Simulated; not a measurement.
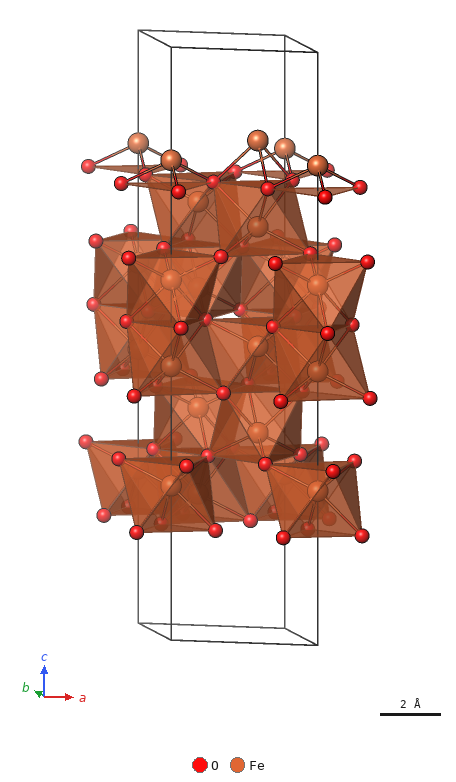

Figure 1. The structure (polyhedral view of the cell of the calculation, with the vacuum cut short, seen slightly off an axis; polyhedra are completed across the faces of the cell). An atom can appear more than once, as a periodic image.

# Run report: Fe$_{2}$O$_{3}$, single-point calculation (part 1 of 6)

Fe$_{2}$O$_{3}$ (slab, 30 atoms in the cell), computed with DFT PBE+U, scalar-relativistic, plane waves, PAW, Ueff = 5.3 eV on Fe d, spin-polarised.

The structure derives from an entry of the Crystallography Open Database. Figures and captions count atoms from 1; the log counts them from 0 in places.

Input file:
```yaml
crystal:
  lattice:
    - [5.175316677, 0.0, 0.0]
    - [-2.5876583385, 4.4819557149, 0.0]
    - [0.0, 0.0, 28.0769729287]
  atoms:
    - { symbol: O, position: [0.0, 0.302702296, 0.2671228134], spin: 0.41 }
    - { symbol: O, position: [0.697297704, 0.697297704, 0.2671228134], spin: 0.41 }
    - { symbol: O, position: [0.302702296, 0.0, 0.2671228134], spin: 0.41 }
    - { symbol: Fe, position: [0.3333333333, 0.6666666667, 0.2978908799], spin: 4.39 }
    - { symbol: Fe, position: [0.0, 0.0, 0.3191084869], spin: 4.39 }
    - { symbol: O, position: [0.3333333333, 0.3639643707, 0.3498765533], spin: 0.41 }
    - { symbol: O, position: [0.6360356293, 0.9693689627, 0.3498765533], spin: 0.41 }
    - { symbol: O, position: [0.0306310373, 0.6666666667, 0.3498765533], spin: 0.41 }
    - { symbol: Fe, position: [0.6666666667, 0.3333333333, 0.3806446198], spin: 4.39 }
    - { symbol: Fe, position: [0.3333333333, 0.6666666667, 0.4018622268], spin: 4.39 }
    - { symbol: O, position: [0.6666666667, 0.6360356293, 0.4326302933], spin: 0.41 }
    - { symbol: O, position: [0.3639643707, 0.0306310373, 0.4326302933], spin: 0.41 }
    - { symbol: O, position: [0.9693689627, 0.3333333333, 0.4326302933], spin: 0.41 }
    - { symbol: Fe, position: [0.0, 0.0, 0.4633983598], spin: 4.39 }
    - { symbol: Fe, position: [0.6666666667, 0.3333333333, 0.4846159668], spin: 4.39 }
    - { symbol: O, position: [0.0, 0.697297704, 0.5153840332], spin: 0.41 }
    - { symbol: O, position: [0.302702296, 0.302702296, 0.5153840332], spin: 0.41 }
    - { symbol: O, position: [0.697297704, 0.0, 0.5153840332], spin: 0.41 }
    - { symbol: Fe, position: [0.3333333333, 0.6666666667, 0.5461520997], spin: 4.39 }
    - { symbol: Fe, position: [0.0, 0.0, 0.5673697067], spin: 4.39 }
    - { symbol: O, position: [0.3333333333, 0.9693689627, 0.5981377732], spin: 0.41 }
    - { symbol: O, position: [0.0306310373, 0.3639643707, 0.5981377732], spin: 0.41 }
    - { symbol: O, position: [0.6360356293, 0.6666666667, 0.5981377732], spin: 0.41 }
    - { symbol: Fe, position: [0.6666666667, 0.3333333333, 0.6289058397], spin: 4.39 }
    - { symbol: Fe, position: [0.3333333333, 0.6666666667, 0.6501234467], spin: 4.39 }
    - { symbol: O, position: [0.6666666667, 0.0306310373, 0.6808915131], spin: 0.41 }
    - { symbol: O, position: [0.9693689627, 0.6360356293, 0.6808915131], spin: 0.41 }
    - { symbol: O, position: [0.3639643707, 0.3333333333, 0.6808915131], spin: 0.41 }
    - { symbol: Fe, position: [0.0, 0.0, 0.7116595796], spin: 4.39 }
    - { symbol: Fe, position: [0.6666666667, 0.3333333333, 0.7328771866], spin: 4.39 }
basis:
  ecutwfc: 420
kpoints:
  mp_grid: { grid: [6, 6, 1] }
hamiltonian:
  xc: pbe
  hubbard: { sites: [{ species: Fe, l: d, u_eff: 5.3 }] }
scf:
  occupations: { method: gaussian, width: 0.05 }
output:
  forces: true
  stress: true
  eigenvalues: true
  populations: true
  write_density: true
  write_potential: true
  elf: true
  volumetric_format: npy
magnetization:
  spin_polarized: true
efield:
  axis: 3
  dipole_correction: true
```

Run on 4 threads of Arm Neoverse V2, 24 GiB of memory available, shared host.

Command:
```bash
dft run input.yaml --threads 4 --pin off --max-ram 10240MiB --backend cpu --events-out ev --progress --plain --runs-dir out
```

Log:
```
Warning: where an SCF of this run starts from atoms to list the orders of its open shells, Fe (sites 3, 4, 8, 9, 13, 14, 18, 19, 23, 24, 28, 29, from 0) starts with 4.00 μB on its 3d shell, in the place of the 4.39 μB that the deck gives it: its open shells can hold no more by Hund's first rule. To start from spheres of the given moment, type scf.initial_density.shell_occupations: []
O: projections on atomic orbitals take those of the free atom [He] 2s2 2p4, of charge +0.00 (hamiltonian.pseudopotentials.projection_atoms); the dataset's partial waves leave at most 1.9e-8 of an orbital's norm unspanned inside its sphere
Fe: projections on atomic orbitals take those of the free atom [Ne] 3s2 3p6 3d6 4s2, of charge +0.00 (hamiltonian.pseudopotentials.projection_atoms); the dataset's partial waves leave at most 1.1e-6 of an orbital's norm unspanned inside its sphere
Engine: dft, aarch64-unknown-linux-gnu
Pseudopotentials: kind: paw
Pseudopotential: O, paw, valence charge 6, recommended cutoff 420 eV (normal), O.paw
Pseudopotential: Fe, paw, valence charge 16, recommended cutoff 420 eV (normal), Fe.paw
Functional definition: PBE
  parameter kappa = 0.804
  parameter beta = 0.06672455060314922
  exchange = pbe_x(kappa = kappa, mu = beta*pi^2/3)
  correlation = pbe_c(beta = beta)
Crystal: 30 atoms, lattice volume = 651.261 Å³
Basis set: ecut = 420 eV, 12723 PW (Γ), exchange–correlation on 72×72×384 points (8 copies of the dense FFT grid, shifted against one another)
Bands: 217, of which v1, the nominal top of the filled ones, is band 150 counted from 1 (149 counted from 0)
Symmetry: 3 space group operations
k-points: 8 of 36 (time reversal used)
Non-local potential: O, projectors of the file, l = 0: 2, l = 1: 2, l = 2: 1
Non-local potential: Fe, projectors of the file, l = 0: 3, l = 1: 2, l = 2: 3, l = 3: 1
PAW form: soft (Blöchl's): semilocal exchange-correlation on the pseudo side does not see the compensation charge
PAW one-centre angular grid: O, 110 points (default); XC on 64 Gauss nodes
PAW one-centre angular grid: Fe, 590 points (default); XC on 64 Gauss nodes
Initial density: superposition of atomic densities (neutral atoms: chi_scale 0, normalization atom)
Starting moments: Σ|m| = 60.06 μB on 30 of 30 sites
Initial wavefunctions: pseudopotential atomic-orbital guess
Functional: x = pbe(κ = 0.804, μ = 0.2195149727645171), c = pbe(β = 0.06672455060314922)
```
